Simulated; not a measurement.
## From LDA to G0W0: WSeS (2H monolayer)

Aim: the quasiparticle gap of WSeS (2H monolayer), starting from LDA.

Calculated with an electronic-structure code; LDA, then G0W0 on it, plane waves, PAW.

**What was measured.**

- Gap 1.84 eV: optical gap, neutral exciton emission from PL; photoluminescence; 300 K; monolayer (non-encapsulated monolayer on SiO2/Si) (“The Defects Genome of 2D Janus Transition Metal Dichalcogenides”, 2024, arxiv:2403.06165).

## 1. The starting structure

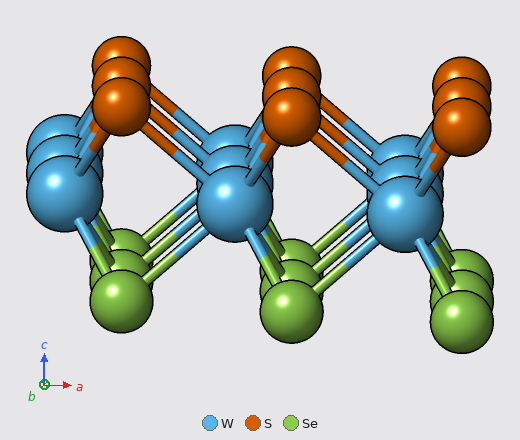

The starting structure, seen nearly edge on (tungsten blue, sulfur orange, selenium green). 3×3×1 cells are drawn.

The cell holds 3 atoms: 1 W, 1 S and 1 Se. Cell: a = 3.252 Å, b = 3.252 Å, c = 33.700 Å, α = 90.0°, β = 90.0°, γ = 120.0°. Vacuum lies along c.

Coordinates:

```cif
data_structure
_symmetry_space_group_name_H-M 'P 1'
_symmetry_Int_Tables_number 1
_cell_length_a 3.2525
_cell_length_b 3.2525
_cell_length_c 33.7000
_cell_angle_alpha 90.000
_cell_angle_beta 90.000
_cell_angle_gamma 120.000
_cell_volume 308.74
loop_
_atom_site_label
_atom_site_type_symbol
_atom_site_fract_x
_atom_site_fract_y
_atom_site_fract_z
_atom_site_occupancy
W1 W 0.33333 0.66667 0.50000 1
S2 S 0.66667 0.33333 0.54807 1
Se3 Se 0.66667 0.33333 0.45193 1
```

The start is a generated structure, not a measured one. Spin-orbit coupling is left out unless a step names it. The Coulomb interaction is cut off across the vacuum.

## 2. Relaxation

Gaps follow bond lengths, so the structure is brought to rest first.

This step: DFT, LDA, plane waves, PAW; PAW set soft_1.

The input, input.yaml:

```yaml
crystal:
  lattice:
    - [3.2525, 0.0, 0.0]
    - [-1.62625, 2.8167476258, 0.0]
    - [0.0, 0.0, 33.7]
  atoms:
    - { symbol: W, position: [0.3333333333, 0.6666666667, 0.5] }
    - { symbol: S, position: [0.6666666667, 0.3333333333, 0.5480712166] }
    - { symbol: Se, position: [0.6666666667, 0.3333333333, 0.4519287834] }
  periodic: [true, true, false]
kpoints:
  mp_grid: { grid: [9, 9, 1] }
hamiltonian:
  xc: lda
  pseudopotentials: { kind: paw, paw: { folder: soft_1 }, xc_functional: pbe }
scf:
  occupations: { method: fermi_dirac, width: 0.02 }
relax:
  f_tol: 0.01
  max_steps: 100
  cell: {}
```

Started as:

```
> dft run input.yaml --threads 3 --pin off --max-ram 92160MiB --backend cuda --events-out ev --progress --plain --runs-dir out --devices 1 --max-vram 13GiB
```

Numbers of over 12 decimals in the logs are rounded to 6 here.

The log of the run:

```text
GPUs: using 1 of 1 available (devices: 1).
Engine: dft, x86_64-unknown-linux-gnu
Pseudopotentials: kind: paw
Pseudopotential: W, paw, valence charge 14, recommended cutoff 420 eV (normal), soft_1/W.paw
Pseudopotential: S, paw, valence charge 6, recommended cutoff 420 eV (normal), soft_1/S.paw
Pseudopotential: Se, paw, valence charge 16, recommended cutoff 420 eV (normal), soft_1/Se.paw
Functional definition: SPW92
  exchange = slater_x
  correlation = pw_c
device memory: the entry about to start is reckoned to put 1.7 GiB on a device that reports 58.1 GiB free (of which the cap on the GPU budget leaves the run 13.0 GiB)
GPU FFT provider: cuFFT
GPU libraries: cuBLAS 13.8.2, cuFFT 12.4.0, cuSOLVER 12.3.4
Crystal: 3 atoms, lattice volume = 308.742 Å³
Basis set: ecut = 420 eV, 6161 PW (Γ)
Bands: 22, of which v1, the nominal top of the filled ones, is band 18 counted from 1 (17 counted from 0)
Symmetry: 6 space group operations
Space group: P3m1 (ITA 156), of the structure as read, at distance tolerance 6.8e-5 Å
k-points: 12 of 81 (time reversal used)
Non-local potential: W, projectors of the file, l = 0: 3, l = 1: 2, l = 2: 2, l = 3: 1
Non-local potential: S, projectors of the file, l = 0: 2, l = 1: 2, l = 2: 1
Non-local potential: Se, projectors of the file, l = 0: 2, l = 1: 2, l = 2: 3, l = 3: 1
PAW form: soft (Blöchl's): semilocal exchange-correlation on the pseudo side does not see the compensation charge
PAW frozen core: W, regenerated for the run's functional, and the local potential with it (the file was generated under x = pbe(κ = 0.804, μ = 0.219515), c = pbe(β = 0.066725))
PAW frozen core: S, regenerated for the run's functional, and the local potential with it (the file was generated under x = pbe(κ = 0.804, μ = 0.219515), c = pbe(β = 0.066725))
PAW frozen core: Se, regenerated for the run's functional, and the local potential with it (the file was generated under x = pbe(κ = 0.804, μ = 0.219515), c = pbe(β = 0.066725))
PAW one-centre angular grid: W, 590 points (default); XC on 64 Gauss nodes
PAW one-centre angular grid: S, 110 points (default); XC on 64 Gauss nodes
PAW one-centre angular grid: Se, 590 points (default); XC on 64 Gauss nodes
Initial density: superposition of atomic densities (neutral atoms: chi_scale 0, normalization atom)
Initial wavefunctions: pseudopotential atomic-orbital guess
GPU buffer pool allocated for 138240 grid points (all kernels)
GPU transforms: local potential and band sums: pruned to the plane-wave sphere, on 24×24×225
Functional: x = slater, c = lda
SCF iter   1: F=—  HF=-16385.874882 eV  |F-HF|=—  |Δ(HF+E_count)|=         —  Δρ=1.66e-2  dr2=1.23e0  ethr=3.10e-3  ⟨swp⟩=17.2  Hψ=2354  notcnv=0
preconditioner: auto → Resta (q_TF=auto, 1.907 Å⁻¹)  ε∞=2.1  [insulator: Δε(μ)=1.611 eV  Ē_g=8.628 eV  σ=0.020 eV  W_gap=1.00  n_scr=20 (ndim 8)  ℏωp=9.0 eV  f_vac=0.784  D(μ)=0.00/eV (n_scr^D=0)  ε∞_Penn≈2.1  vacuum switching on, ρ_ref=5.4e-3 e/Å³]
SCF iter   2: F=—  HF=-16385.549276 eV  |F-HF|=—  |Δ(HF+E_count)|=   3.26e-1  Δρ=7.79e-3  dr2=5.86e-1  ethr=3.10e-3  ⟨swp⟩=3.9  Hψ=574  notcnv=0
SCF iter   3: F=—  HF=-16385.625467 eV  |F-HF|=—  |Δ(HF+E_count)|=   7.62e-2  Δρ=6.97e-3  dr2=1.61e0  ethr=1.63e-3  ⟨swp⟩=4.9  Hψ=566  notcnv=0  recentre
SCF iter   4: F=—  HF=-16385.474460 eV  |F-HF|=—  |Δ(HF+E_count)|=   1.51e-1  Δρ=2.12e-3  dr2=1.06e-2  ethr=1.63e-3  ⟨swp⟩=3.7  Hψ=505  notcnv=0
SCF iter   5: F=—  HF=-16385.478926 eV  |F-HF|=—  |Δ(HF+E_count)|=   4.47e-3  Δρ=1.53e-3  dr2=2.44e-2  ethr=2.95e-5  ⟨swp⟩=5.2  Hψ=828  notcnv=0
SCF iter   6: F=—  HF=-16385.475434 eV  |F-HF|=—  |Δ(HF+E_count)|=   3.49e-3  Δρ=3.65e-4  dr2=1.07e-3  ethr=2.95e-5  ⟨swp⟩=3.5  Hψ=499  notcnv=0
SCF iter   7: F=—  HF=-16385.475154 eV  |F-HF|=—  |Δ(HF+E_count)|=   2.80e-4  Δρ=1.11e-4  dr2=3.85e-5  ethr=2.97e-6  ⟨swp⟩=3.7  Hψ=666  notcnv=0
SCF iter   8: F=—  HF=-16385.475355 eV  |F-HF|=—  |Δ(HF+E_count)|=   2.01e-4  Δρ=2.84e-5  dr2=3.86e-6  ethr=1.07e-7  ⟨swp⟩=2.9  Hψ=524  notcnv=0
SCF iter   9: F=—  HF=-16385.475356 eV  |F-HF|=—  |Δ(HF+E_count)|=   9.71e-7  Δρ=7.22e-6  dr2=2.55e-7  ethr=1.07e-8  ⟨swp⟩=3.2  Hψ=579  notcnv=0
SCF iter  10: F=-16385.475356 eV  HF=-16385.475356 eV  |F-HF|=1.97e-8  |Δ(HF+E_count)|=   2.47e-7  Δρ=1.91e-6  dr2=1.60e-8  ethr=2.78e-10  ⟨swp⟩=7.8  Hψ=1264  notcnv=0
SCF 1 converged in 10 iterations: F = -16385.475356 eV  dr2 = 1.60e-8
  greatest PAW one-centre occupation: 1.000 electrons in one spin orbital (limit 2), on the Se atom at site 2 (counted from 0), in its partial waves of l = 2
relax step   1: F+E_penalty+E_count = -16385.47535629 eV  Δ(F+E_penalty+E_count) = +0.000e0 eV  max|allowed force component| = 2.485e0 eV/Å  Δτ_max = 0.0000 Å  P = -4.152 N/m  Ω = 308.742 Å³  fix = [c, alpha, beta]  reactions: c +0.000 N/m  (10 SCF iters, dr2 threshold 1.00e-7 eV, accepted)
[...]
relax step   2: F+E_penalty+E_count = -16385.60332062 eV  Δ(F+E_penalty+E_count) = -1.280e-1 eV  max|allowed force component| = 1.532e0 eV/Å  Δτ_max = 0.0885 Å  P = +1.233 N/m  Ω = 294.067 Å³  energy of the carried Pulay correction = +7.940e-4 eV  fix = [c, alpha, beta]  reactions: c +0.000 N/m  (9 SCF iters, dr2 threshold 3.00e-7 eV, accepted)
[...]
relax step   3: F+E_penalty+E_count = -16385.64149631 eV  Δ(F+E_penalty+E_count) = -3.818e-2 eV  max|allowed force component| = 1.828e-1 eV/Å  Δτ_max = 0.0340 Å  P = -0.251 N/m  Ω = 296.145 Å³  energy of the carried Pulay correction = +6.792e-4 eV  fix = [c, alpha, beta]  reactions: c -0.000 N/m  (8 SCF iters, dr2 threshold 3.00e-7 eV, accepted)
[...]
relax step   4: F+E_penalty+E_count = -16385.64233436 eV  Δ(F+E_penalty+E_count) = -8.381e-4 eV  max|allowed force component| = 6.644e-2 eV/Å  Δτ_max = 0.0087 Å  P = +0.065 N/m  Ω = 296.226 Å³  energy of the carried Pulay correction = +6.747e-4 eV  fix = [c, alpha, beta]  reactions: c +0.000 N/m  (7 SCF iters, dr2 threshold 3.00e-7 eV, accepted)
[...]
relax step   5: F+E_penalty+E_count = -16385.64246615 eV  Δ(F+E_penalty+E_count) = -1.318e-4 eV  max|allowed force component| = 3.019e-3 eV/Å  Δτ_max = 0.0028 Å  P = +0.012 N/m  Ω = 296.133 Å³  energy of the carried Pulay correction = +6.799e-4 eV  fix = [c, alpha, beta]  reactions: c +0.000 N/m  (5 SCF iters, dr2 threshold 2.76e-7 eV, accepted)
[...]
relax step   6: F+E_penalty+E_count = -16385.64181305 eV  Δ(F+E_penalty+E_count) = +6.531e-4 eV  max|allowed force component| = 2.961e-3 eV/Å  Δτ_max = 0.0000 Å  P = +0.009 N/m  Ω = 296.133 Å³  fix = [c, alpha, beta]  reactions: c +0.000 N/m  stress off target by 9.31e-3 N/m on what of the cell is left free  SCF on the basis re-selected at this cell (its energy is not comparable with the rows above)  (9 SCF iters)
basis re-selected at this cell: Δ(F+E_penalty+E_count) = +6.531e-4 eV, ΔP = -0.003 N/m vs the last step (what re-selecting the basis moved, of the pressure what is left beyond the Pulay correction that the steps carried, after the strain that the cell walked since its last selection, with what the two solves' SCF thresholds leave and, on support functions, any second-order correction that the steps lacked; it is no m [...]
SCF converged after 9 iterations
Free energy (F): -16385.641813 eV
Harris-Foulkes:  -16385.641813 eV  (|F-HF|=1.31e-10)
Internal energy: -16385.641813 eV  (E = F + TS)
E sigma→0 (E₀):  -16385.641813 eV
Fermi energy:    -4.739404 eV
--- Per-component energies (eV) ---
  E_band       = -1152.688131
  E_kinetic    = 643.189428
  E_local      = -96029.411203  (includes V_loc(G=0)·N_el)
  E_nonlocal   = -334.120497
  E_hartree    = 47673.172090
  E_xc         = -440.288279
  E_vxc        = -406.929139  (∫ρ·V_xc dr)
  E_paw        = -10947.184435  (= ΣΔE_a)
  E_vpaw       = -371.760662  (= ΣTr[D̂ρ^β])
  E_aug_tail   = -0.000211  (compensation charges beyond the density's cutoff)
  E_ewald      = 43046.347487
  E_core_change = 2.653807  (= ΣΔE_core)
  E_smearing   = -0.000000  (= −TS)
  E_closure    = -0.000000  (closes the sum)
  Σ components = -16385.641813   (vs F -16385.641813, Δ=0.00e0)
--- Forces (eV/Å), atoms counted from 1 ---
  atom   1  W      0.00000000     0.00000000    -0.00259256
  atom   2  S      0.00000000    -0.00000000     0.00161425
  atom   3  Se     0.00000000    -0.00000000     0.00208435
  max |Σ_I F_I| component: 1.11e-3 eV/Å
--- 2D stress c σ (N/m, compression-positive) ---
        0.009308       0.000000       0.000000
        0.000000       0.009308       0.000000
        0.000000       0.000000       0.000000
  P = ½ c Tr σ = 0.0093 N/m
--- Band table (eV; the first three rows and the last of 12) ---
  k-point 0: bands = [... 14 lower, -7.9934, -6.8858, -6.8858, -5.8348, -2.5567, -2.5567, -2.2758, -2.2758]
  k-point 1: bands = [... 14 lower, -8.2192, -7.1513, -6.9208, -5.8984, -3.0043, -2.7564, -2.5475, -2.1643]
  k-point 2: bands = [... 14 lower, -8.1691, -7.3093, -7.2569, -6.3592, -3.5877, -2.9325, -2.5956, -1.5255]
  k-point 11: bands = [... 14 lower, -9.4504, -8.9895, -8.0067, -5.6723, -3.7894, -2.5729, -1.6805, -0.0878]
--- Relaxed structure (5 steps of the walk, 5 accepted, 1 SCFs on fresh bases) ---
  F+E_penalty+E_count = -16385.64181305 eV   max|allowed force component| = 2.961e-3 eV/Å   (the final SCF, on the basis selected at the relaxed cell)
  cell:  # Å, volume = 296.1331 Å³
    - [3.185394, 0.0, 0]
    - [-1.592697, 2.758632, 0]
    - [0, 0, 33.7]
  atoms:
    - { symbol: W, position: [0.333333, 0.666667, 0.501696] }
    - { symbol: S, position: [0.666667, 0.333333, 0.547008] }
    - { symbol: Se, position: [0.666667, 0.333333, 0.451295] }
```

Run time: 18 s. Hardware: 1 × NVIDIA H100 80GB HBM3 (shared by 6 runs) with 3 threads of AMD EPYC 7R13 (Zen 3), shared host; peak memory 0.98 GiB.

The steps of the relaxation:

```
step  energy less that of the first step (eV)  largest force component (eV/Å)  volume (Å³)
   1                                   0.0000                          2.4848       308.74
   2                                  -0.1280                          1.5319       294.07
   3                                  -0.1661                          0.1828       296.15
   4                                  -0.1670                          0.0664       296.23
   5                                  -0.1671                          0.0030       296.13
  6*                                  -0.1665                          0.0030       296.13
```

Relaxation steps marked * repeat the geometry before them on a plane-wave basis chosen anew for their cell, so energy and pressure can jump there.

The run keeps the 6 symmetry operations that it works with, so distortions that break them were not tested.

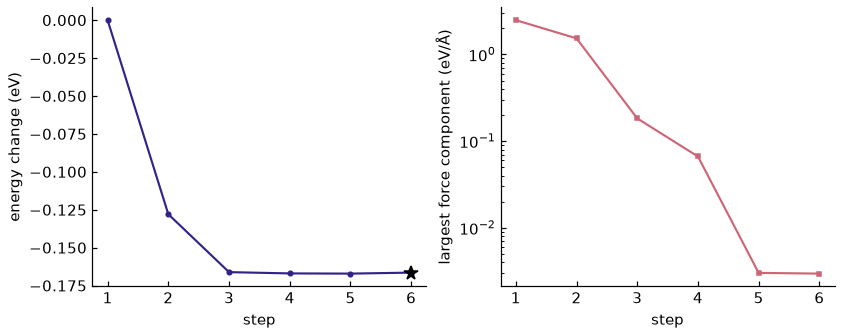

Energy and largest force along the relaxation. Stars mark steps on a basis chosen anew.

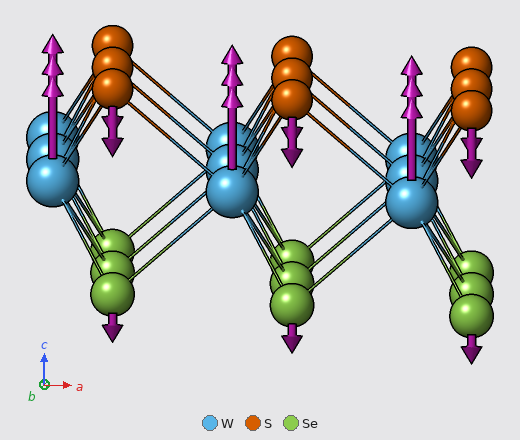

Displacements in the relaxation, exaggerated, measured against the changing cell; the longest in the cell stands for 0.06 Å. 3×3×1 cells are drawn.

```
cell as run  before  after  change
      a (Å)   3.252  3.185  -2.1 %
      b (Å)   3.252  3.185  -2.1 %
```

The atoms that moved most (Å, along periodic axes as changes of fractional coordinates times the final cell, across vacuum about the mean position):

```
atom     dx     dy      dz  length
  W1  0.000  0.000   0.057   0.057
  S2  0.000  0.000  -0.036   0.036
 Se3  0.000  0.000  -0.021   0.021
```

The relaxed structure:

```xyz
3
Lattice="3.1854 0.0000 0.0000 -1.5927 2.7586 0.0000 0.0000 0.0000 33.7000" Properties=species:S:1:pos:R:3
W     0.0000    1.8391   16.9072
S     1.5927    0.9195   18.4342
Se    1.5927    0.9195   15.2087
```

## 3. The LDA band structure

The cheap functional maps the bands first; the places of the edges decide which points the dearer methods must see.

The cell differs from the one that the last finished run ended in (c 33.700 → 29.700 Å).

The input, input.yaml:

```yaml
crystal:
  lattice:
    - [3.1853941413, 0.0, 0.0]
    - [-1.5926970707, 2.7586322474, 0.0]
    - [0.0, 0.0, 29.7]
  atoms:
    - { symbol: W, position: [0.3333333333, 0.6666666667, 0.5028869934] }
    - { symbol: S, position: [0.6666666667, 0.3333333333, 0.5543018499] }
    - { symbol: Se, position: [0.6666666667, 0.3333333333, 0.4456981501] }
  periodic: [true, true, false]
kpoints:
  mp_grid: { grid: [9, 9, 1] }
  band_path:
    path:
      - [0, 0, 0]
      - [0.5, 0, 0]
      - [0.3333333333333, 0.3333333333333, 0]
      - [0, 0, 0]
    npoints: 10
hamiltonian:
  xc: lda
  pseudopotentials: { kind: paw, paw: { folder: soft_1 }, xc_functional: pbe }
scf:
  occupations: { method: fermi_dirac, width: 0.02 }
  n_extra_bands: 5
output:
  eigenvalues: true
  forces: true
  stress: true
  write_density: true
  write_potential: true
  elf: true
  volumetric_format: npy
```

The log of the run:

```text
[...]
GPUs: using 1 of 1 available (devices: 1).
[...]
GPU FFT provider: cuFFT
GPU libraries: cuBLAS 13.8.2, cuFFT 12.4.0, cuSOLVER 12.3.4
Crystal: 3 atoms, lattice volume = 260.984 Å³
Basis set: ecut = 420 eV, 5127 PW (Γ)
Bands: 23, of which v1, the nominal top of the filled ones, is band 18 counted from 1 (17 counted from 0)
Symmetry: 6 space group operations
[...]
k-points: 12 of 81 (time reversal used)
[...]
GPU buffer pool allocated for 115200 grid points (all kernels)
[...]
SCF iter   1: F=—  HF=-16386.099111 eV  |F-HF|=—  |Δ(HF+E_count)|=         —  Δρ=1.80e-2  dr2=1.58e0  ethr=3.10e-3  ⟨swp⟩=18.8  Hψ=2618  notcnv=0
[...]
SCF iter  11: F=-16385.641772 eV  HF=-16385.641772 eV  |F-HF|=3.62e-9  |Δ(HF+E_count)|=   2.57e-8  Δρ=1.12e-6  dr2=2.52e-9  ethr=2.78e-10  ⟨swp⟩=29.6  Hψ=3418  notcnv=0
SCF 1 converged in 11 iterations: F = -16385.641772 eV  dr2 = 2.52e-9
[...]
NSCF: frozen V_eff on 31 k-points, pencils in batches of 32, up to order 104
WARN: The output density's exchange-correlation potential varies sharply where the density is thin. Do not read a vacuum level from v_tot or v_xc, or from such a field of the output density. On a cell that repeats whose density bears no net charge and no dipole along the vacuum's axis use v_es (v_loc + v_h of the components); under efield.dipole_correction with no amplitude use v_es + v_field, which holds any externa [...]
SCF converged after 11 iterations
Free energy (F): -16385.641772 eV
[...]
Internal energy: -16385.641772 eV  (E = F + TS)
E sigma→0 (E₀):  -16385.641772 eV
Fermi energy:    -4.739450 eV
[...]
--- Forces (eV/Å), atoms counted from 1 ---
  atom   1  W     -0.00000000     0.00000000    -0.00266574
  atom   2  S      0.00000000     0.00000000     0.00054900
  atom   3  Se     0.00000000    -0.00000000     0.00214817
  max |Σ_I F_I| component: 3.14e-5 eV/Å
--- 2D stress c σ (N/m, compression-positive) ---
        0.009346       0.000000       0.000000
        0.000000       0.009346       0.000000
        0.000000       0.000000       0.000000
  P = ½ c Tr σ = 0.0093 N/m
--- Band table (eV; the first three rows and the last of 12) ---
  k-point 0: bands = [... 14 lower, -7.9934, -6.8859, -6.8859, -5.8348, -2.5567, -2.5567, -2.2758, -2.2758, ... 1 higher]
  k-point 1: bands = [... 14 lower, -8.2192, -7.1513, -6.9209, -5.8984, -3.0044, -2.7565, -2.5475, -2.1644, ... 1 higher]
  k-point 2: bands = [... 14 lower, -8.1691, -7.3094, -7.2570, -6.3592, -3.5877, -2.9325, -2.5957, -1.5255, ... 1 higher]
  k-point 11: bands = [... 14 lower, -9.4505, -8.9896, -8.0067, -5.6724, -3.7895, -2.5729, -1.6806, -0.0878, ... 1 higher]
```

Elapsed: 6.7 s, on 1 × NVIDIA H100 80GB HBM3 (shared by 6 runs) with 3 threads; peak memory 0.96 GiB; 4.5 s of CPU time.

The column dr2 measures how far the density is from self-consistency, as an energy; F and HF (Harris–Foulkes) agree once it is small.

Numbers from this step:

| Quantity | Value |
| --- | --- |
| filled bands | 18 |
| gap | 1.830 eV |
| valence top at | K |
| conduction bottom at | k = (0.167, 0.167, 0.000) |
| least direct gap | 1.883 eV |
| cell height | 29.70 Å |
| thickness between outer atoms | 3.226 Å |
| ionisation potential (top face) | 6.026 eV |
| electron affinity (top face) | 4.196 eV |

The gap is indirect, with the least direct gap 0.05 eV higher.

The electronic bands at the labelled points (eV, zero at the top of the highest nominally filled band):

```
point  band 15  band 16  band 17  band 18  band 19  band 20  band 21  band 22
    Γ    -2.32    -1.21    -1.21    -0.16     3.12     3.12     3.40     3.40
    M    -3.25    -2.16    -0.90    -0.87     2.86     3.13     3.96     4.82
    K    -3.78    -3.32    -2.33     0.00     1.88     3.10     3.99     5.58
    Γ    -2.32    -1.21    -1.21    -0.16     3.12     3.12     3.40     3.40
```

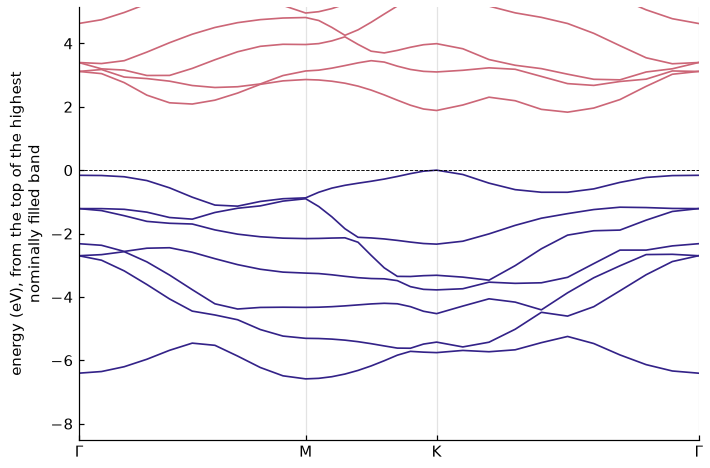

Electronic bands along the path; lines of filled and empty bands in two colours.

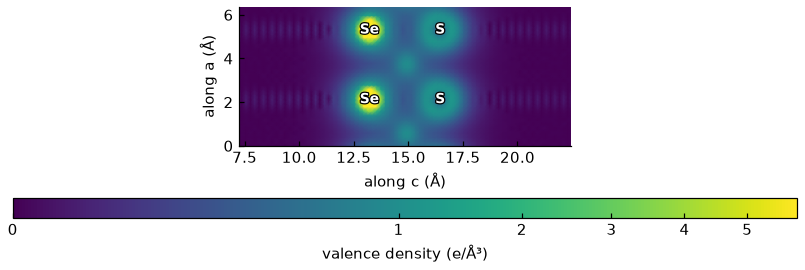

Valence density in the ca plane at fractional y = 0.333, with atoms of S and Se within 0.2 Å of it. It is the smooth field of the valence electrons, not physical close to the nuclei. The colour scale is stretched toward low values. The far vacuum is left out of the map.

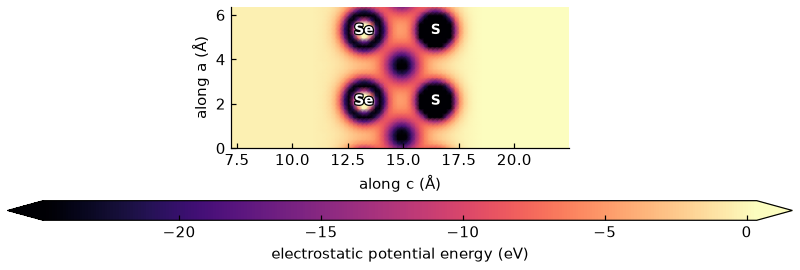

Electrostatic potential energy in the ca plane at fractional y = 0.333, with atoms of S and Se within 0.2 Å of it. With pseudopotentials it is smooth inside the atoms' cores, unlike the true potential. The far vacuum is left out of the map.

[end of part 1 of 2]

[Paths, hosts, dates, memory and timing lines, banners, echoed tables and standing remarks are left out of the program output.]

[Logs are printed without paths, hosts, clocks, repeated set-up lines and the standing remarks that a program may print on its own settings, such as how far it seeks lower states.]

[Runs of the session that timed out or met a known fault of the program may be left out.]

[Cells called generated may have been cut or substituted from an entry of the Crystallography Open Database or the Materials Project.]

[Hosts, paths, dates, database ids (printed as entryN), source tags and the programs' standing remarks are cut or masked in the printed files.]
